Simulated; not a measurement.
# Relaxation around Zn on the Al site in Al₂ZnS₄

Zn on the Al site in Al₂ZnS₄, a crystal with space group Fd3̄m: neutral, in a supercell of 56 atoms whose total spin moment was set to 1 μB. The atoms were relaxed with PBEsol.

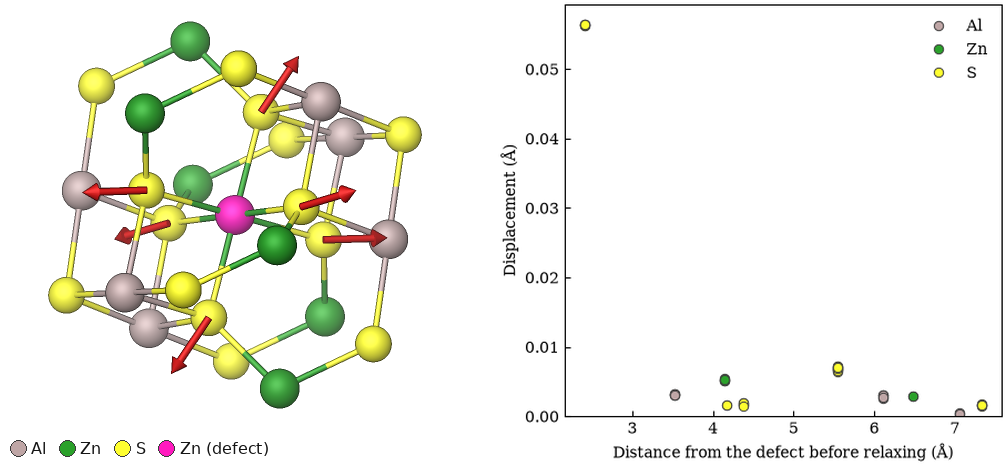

Left: the surroundings of the defect before relaxing, with arrows 27 times as long as the displacements. Right: how far each other atom moves.

The nearest neighbours of the Zn atom are six S. Their distance from it grows from 2.41 to 2.46 Å on average. The largest displacement of another atom is 0.06 Å; beyond 5.0 Å, half the shortest distance between a defect and its periodic image, no atom moves by more than 0.01 Å.

Run time: 45 s on 4 threads of Arm Neoverse V2, shared host (relaxation of atoms, PBEsol, spin-polarised, Al15Zn9S32, 56 atoms, k-mesh 1×1×1, cutoff 420 eV).
